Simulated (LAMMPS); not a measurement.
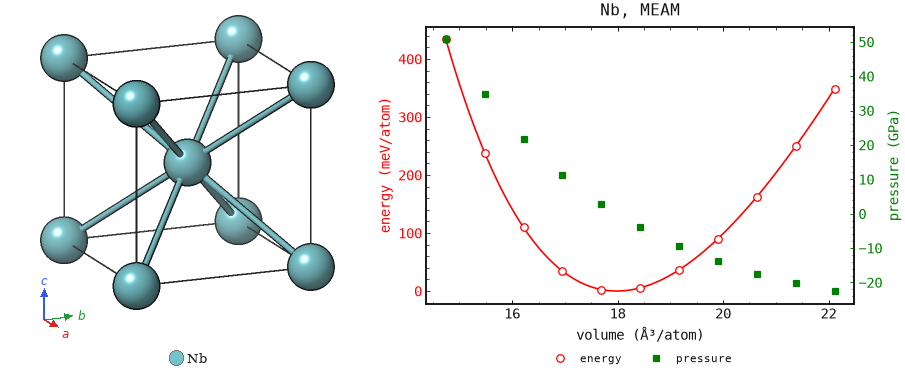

Plotted: energy and pressure against volume for Nb, space group Im-3m (No. 229). The conventional cell is drawn beside the plot.

The given structure:
```xyz
1
Lattice="-1.6640 1.6640 1.6640 1.6640 -1.6640 1.6640 1.6640 1.6640 -1.6640" Properties=species:S:1:pos:R:3 pbc="T T T"
Nb    0.0000    0.0000    0.0000
```

How it was computed, with LAMMPS 22 Jul 2025 update 4: interatomic potential or force field; energies at scaled volumes of the given cell, shape and fractions fixed unless a setting frees them, counted from the fit's minimum, third-order Birch-Murnaghan fit.

method MEAM; potentials library.meam.

### Give the fitted equation-of-state parameters.

A third-order Birch–Murnaghan fit gives V0 = 17.98 Å³/atom, B0 = 169 GPa and B′ = 4.2.

### What does the pressure do across the range?

It falls from 50.73 GPa at volume 14.74 Å³/atom to −22.50 GPa at 22.11 Å³/atom, and changes sign near 18.00 Å³/atom.

Cost: a run of the LAMMPS calculation behind this took 0.24 s of wall time on one thread of Intel Xeon Platinum 8488C (Sapphire Rapids). Command: `lmp -in in.lammps -log none -nocite`. The host was shared with other jobs.
